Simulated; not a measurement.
**HfN: shifting one sublattice**

The task, for HfN: measure how stiffly every Hf atom is held.

Program: an electronic-structure code. Level of theory: DFT r2SCAN, scalar-relativistic, plane waves, PAW. These are calculated values, not measurements.

6 further runs of the same task are left out: 1 that didn't finish, 5 set aside as unsound or not needed.

## Step 1: The starting structure

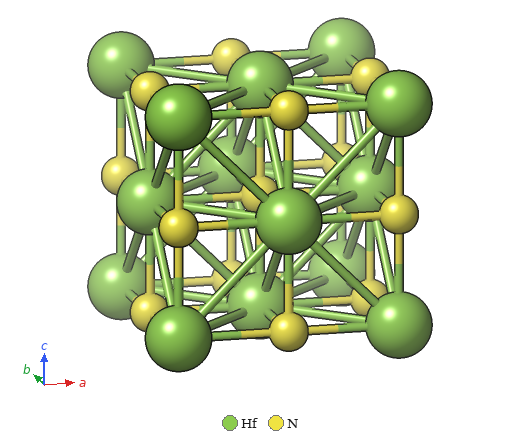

Start, viewed slightly off an axis; hafnium green, nitrogen yellow. Atoms on the faces are drawn again on the opposite ones. The cell drawn here is the conventional one.

Structure file:

```
Hf N
1.0
     0.00000    2.26270    2.26270
     2.26270    0.00000    2.26270
     2.26270    2.26270    0.00000
Hf N
1 1
Direct
  0.00000 0.00000 0.00000
  0.50000 0.50000 0.50000
```

This cell was relaxed beforehand with the same method: volume 11.58 Å³/atom, gap on the mesh none (metal).

## Step 2: Zero of energy

The reference gives a free energy of -16121.6369 eV, pressure 0.01 GPa, largest force 0.000 eV/Å and gap on the mesh none (metal). It was computed beforehand with the settings of the runs below.

## Step 3: Setting up shifting one sublattice

Every Hf atom is moved by x along the Cartesian unit vector (0.707, 0.707, 0.000); the cell and all other atoms stay fixed. Forces below are components along that vector, summed over the moved atoms.

## Step 4: x = -0.500 Å

input.yaml reads:

```yaml
crystal:
  lattice:
    - [0.0, 2.2626988803, 2.2626988803]
    - [2.2626988803, 0.0, 2.2626988803]
    - [2.2626988803, 2.2626988803, 0.0]
  atoms:
    - { symbol: Hf, position: [0.0, 0.0, -0.1562529569] }
    - { symbol: "N", position: [0.5, 0.5, 0.5] }
basis:
  ecutwfc: 500
kpoints:
  mp_grid: { grid: [22, 22, 22] }
hamiltonian:
  xc: r2scan
scf:
  occupations: { method: gaussian, width: 0.15 }
output:
  forces: true
  stress: true
  eigenvalues: true
```

The run is started by

```bash
dft run input.yaml --threads 1 --pin off --max-ram 2560MiB --backend cpu --events-out ev --progress --plain --runs-dir out
```

What it wrote, shortened:

```text
Warning: RAYON_NUM_THREADS=1 ignored (pool sized by the plan → 1); use --threads N
[...]
Pseudopotentials: kind: paw
Pseudopotential: Hf, paw, valence charge 26, recommended cutoff 500 eV (meta_gga), Hf.paw
Pseudopotential: N, paw, valence charge 5, recommended cutoff 500 eV (meta_gga), N.paw
Functional definition: r2SCAN
[...]
Crystal: 2 atoms, lattice volume = 23.169 Å³
Basis set: ecut = 500 eV, 609 PW (Γ), exchange–correlation on 96×96×96 points (64 copies of the dense FFT grid, shifted against one another)
Bands: 20, of which v1, the nominal top of the filled ones, is band 16 counted from 1 (15 counted from 0)
Symmetry: 4 space group operations
Space group: Imm2 (ITA 44), of the structure as read, at distance tolerance 2.9e-5 Å
k-points: 1530 of 10648 (time reversal used)
[...]
SCF iter   1: F=—  HF=-16120.150460 eV  |F-HF|=—  |Δ(HF+E_count)|=         —  Δρ=1.07e-2  dr2=1.58e-2  dr2_τ=1.57e-1  ethr=1.77e-3  ⟨swp⟩=4.2  Hψ=119312  notcnv=0
[...]
SCF iter   8: F=-16120.228637 eV  HF=-16120.228637 eV  |F-HF|=1.61e-8  |Δ(HF+E_count)|=   1.79e-7  Δρ=1.01e-5  dr2=2.37e-8  dr2_τ=5.91e-10  ethr=3.23e-10  ⟨swp⟩=6.0  Hψ=136732  notcnv=0
[...]
SCF converged after 8 iterations
Free energy (F): -16120.228637 eV
[...]
E sigma→0 (E₀):  -16120.224629 eV
Entropy (-TS):   -0.008017 eV (-4.009 meV/atom)
Fermi energy:    23.837970 eV
[...]
--- Forces (eV/Å), atoms counted from 1 ---
  atom   1  Hf     3.77970523     3.77970523     0.00000000
  atom   2  N     -3.77963577    -3.77963577     0.00000000
[...]
--- Stress (GPa, compression-positive) ---
       43.131741     -11.463071      -0.000000
      -11.463071      43.131741       0.000000
       -0.000000       0.000000       4.564997
  P = ⅓ Tr σ = 30.2762 GPa (302.762 kbar)
--- Band table (eV; the first three rows and the last of 1530) ---
  k-point 0: bands = ["-40.5739", "-8.5391", "-8.4742", "-8.3159", "5.1276", "11.0147", "11.0420", "11.0702", "11.0902", "11.1494", "11.1827", "11.2002", "18.2518", "18.8126", "18.8170", "23.5292", "25.1093", "25.3422", "26.0329", "28.4156"]
[...]
```

It took 2.2 min on 1 thread of Arm Neoverse V1, shared host; peak memory 1.2 GiB.

## Step 5: At x = 0.375 Å

input.yaml, as its differences from that of step 4:

```diff
@@ -6,3 +6,3 @@
   atoms:
-    - { symbol: Hf, position: [0.0, 0.0, -0.1562529569] }
+    - { symbol: Hf, position: [0.0, 0.0, 0.1171897177] }
     - { symbol: "N", position: [0.5, 0.5, 0.5] }
```

The run is started by

```bash
dft run input.yaml --threads 1 --pin off --max-ram 2560MiB --backend cpu --events-out ev --progress --plain --runs-dir out
```

What it wrote, shortened:

```text
Warning: RAYON_NUM_THREADS=1 ignored (pool sized by the plan → 1); use --threads N
[...]
[... 4 set-up lines as earlier in the session ...]
[...]
Crystal: 2 atoms, lattice volume = 23.169 Å³
Basis set: ecut = 500 eV, 609 PW (Γ), exchange–correlation on 96×96×96 points (64 copies of the dense FFT grid, shifted against one another)
Bands: 20, of which v1, the nominal top of the filled ones, is band 16 counted from 1 (15 counted from 0)
[... 2 set-up lines as earlier in the session ...]
k-points: 1530 of 10648 (time reversal used)
[...]
SCF iter   1: F=—  HF=-16120.771313 eV  |F-HF|=—  |Δ(HF+E_count)|=         —  Δρ=9.66e-3  dr2=1.28e-2  dr2_τ=1.45e-1  ethr=1.77e-3  ⟨swp⟩=4.2  Hψ=119305  notcnv=0
[...]
SCF iter   8: F=-16120.830527 eV  HF=-16120.830527 eV  |F-HF|=5.01e-9  |Δ(HF+E_count)|=   4.03e-7  Δρ=1.08e-5  dr2=2.81e-8  dr2_τ=1.88e-9  ethr=3.23e-10  ⟨swp⟩=6.6  Hψ=144148  notcnv=0
[...]
SCF converged after 8 iterations
Free energy (F): -16120.830527 eV
[...]
E sigma→0 (E₀):  -16120.826707 eV
Entropy (-TS):   -0.007642 eV (-3.821 meV/atom)
Fermi energy:    23.811605 eV
[...]
--- Forces (eV/Å), atoms counted from 1 ---
  atom   1  Hf    -3.04359332    -3.04359332     0.00000000
  atom   2  N      3.04358537     3.04358537     0.00000000
[...]
--- Stress (GPa, compression-positive) ---
       25.775610      -4.756015      -0.000000
       -4.756015      25.775610       0.000000
        0.000000       0.000000       1.447117
  P = ⅓ Tr σ = 17.6661 GPa (176.661 kbar)
--- Band table (eV; the first three rows and the last of 1530) ---
  k-point 0: bands = ["-40.6858", "-8.5662", "-8.5007", "-8.4286", "5.1789", "10.8994", "10.9174", "10.9471", "10.9509", "11.0347", "11.0571", "11.0704", "18.9841", "19.3023", "19.3475", "23.5479", "24.8662", "25.2997", "25.5264", "27.2308"]
[...]
```

Run time: 2.2 min. Hardware: 1 thread of Arm Neoverse V1, shared host; peak memory 1.2 GiB.

## Step 6: x = -0.250 Å

input.yaml, as its differences from that of step 5:

```diff
@@ -6,3 +6,3 @@
   atoms:
-    - { symbol: Hf, position: [0.0, 0.0, 0.1171897177] }
+    - { symbol: Hf, position: [0.0, 0.0, -0.0781264784] }
     - { symbol: "N", position: [0.5, 0.5, 0.5] }
```

The run is started by

```bash
dft run input.yaml --threads 1 --pin off --max-ram 2560MiB --backend cpu --events-out ev --progress --plain --runs-dir out
```

What it wrote, shortened:

```text
Warning: RAYON_NUM_THREADS=1 ignored (pool sized by the plan → 1); use --threads N
[...]
[... 4 set-up lines as earlier in the session ...]
[...]
Crystal: 2 atoms, lattice volume = 23.169 Å³
Basis set: ecut = 500 eV, 609 PW (Γ), exchange–correlation on 96×96×96 points (64 copies of the dense FFT grid, shifted against one another)
Bands: 20, of which v1, the nominal top of the filled ones, is band 16 counted from 1 (15 counted from 0)
[... 2 set-up lines as earlier in the session ...]
k-points: 1530 of 10648 (time reversal used)
[...]
SCF iter   1: F=—  HF=-16121.225477 eV  |F-HF|=—  |Δ(HF+E_count)|=         —  Δρ=1.01e-2  dr2=1.70e-2  dr2_τ=1.40e-1  ethr=1.77e-3  ⟨swp⟩=4.2  Hψ=119583  notcnv=0
[...]
SCF iter   8: F=-16121.279069 eV  HF=-16121.279069 eV  |F-HF|=8.49e-9  |Δ(HF+E_count)|=   2.31e-7  Δρ=7.83e-6  dr2=1.08e-8  dr2_τ=6.96e-10  ethr=3.23e-10  ⟨swp⟩=6.1  Hψ=135895  notcnv=0
[...]
SCF converged after 8 iterations
Free energy (F): -16121.279069 eV
[...]
E sigma→0 (E₀):  -16121.275666 eV
Entropy (-TS):   -0.006806 eV (-3.403 meV/atom)
Fermi energy:    23.855946 eV
[...]
--- Forces (eV/Å), atoms counted from 1 ---
  atom   1  Hf     2.02413924     2.02413924     0.00000000
  atom   2  N     -2.02416121    -2.02416121     0.00000000
[...]
--- Stress (GPa, compression-positive) ---
       11.845054      -1.609206       0.000000
       -1.609206      11.845054       0.000000
        0.000000       0.000000       0.344558
  P = ⅓ Tr σ = 8.0116 GPa (80.116 kbar)
--- Band table (eV; the first three rows and the last of 1530) ---
  k-point 0: bands = ["-40.7669", "-8.5773", "-8.5358", "-8.5087", "5.2123", "10.8177", "10.8276", "10.8406", "10.8627", "10.9539", "10.9658", "10.9735", "19.7077", "19.8546", "19.9244", "23.5594", "24.3842", "24.5186", "25.7282", "26.4376"]
[...]
```

Run time: 2.2 min. Hardware: 1 thread of Arm Neoverse V1, shared host; peak memory 1.2 GiB.

## Step 7: All points together

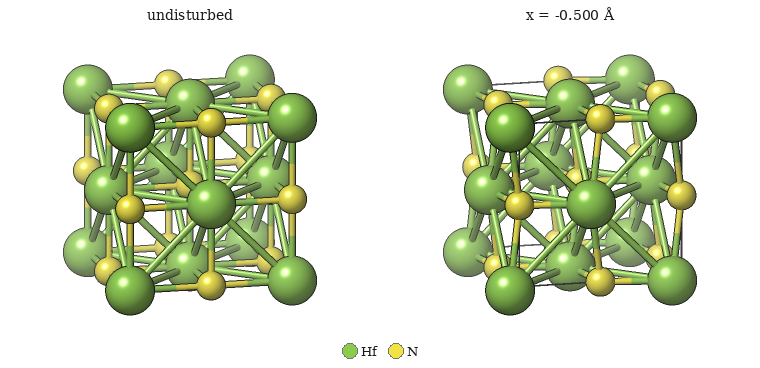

The undisturbed cell and the costliest point of the scan, at one scale, with neighbouring cells.

All points in order; energies are free energies above the reference cell:

```csv
x (Å),ΔE (meV/cell),force on the moved atoms (eV/Å),pressure (GPa)
-0.500,1408.3,5.345,30.3
-0.250,357.9,2.863,8.0
0.000,0.0,0.000,0.0
0.375,806.4,-4.304,17.7
```

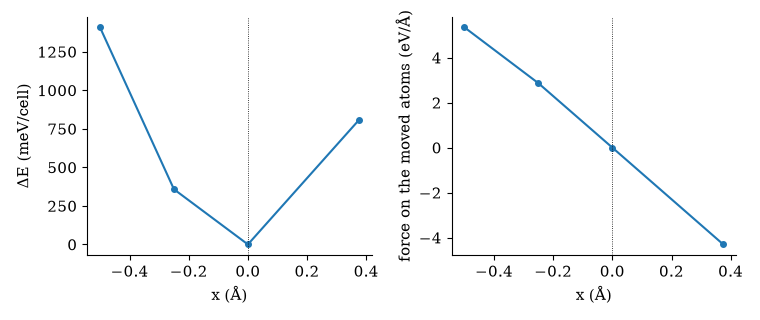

ΔE and force on the moved atoms along the scan.

## Step 8: What came out

| quantity | value |
| --- | --- |
| force constant along x, from the points at -0.250, 0 and 0.375 Å | 11.46 eV/Å² |

In words: The restoring force grows by 11.46 eV/Å per Å near the site. The step of 0.38 Å is wide, so anharmonic terms mix in. The undisturbed cell stays the lowest of the sampled points. The runs treat Hf without spin-orbit coupling. The final runs have no spin polarisation, so no magnetic state was tried and one may lie lower.
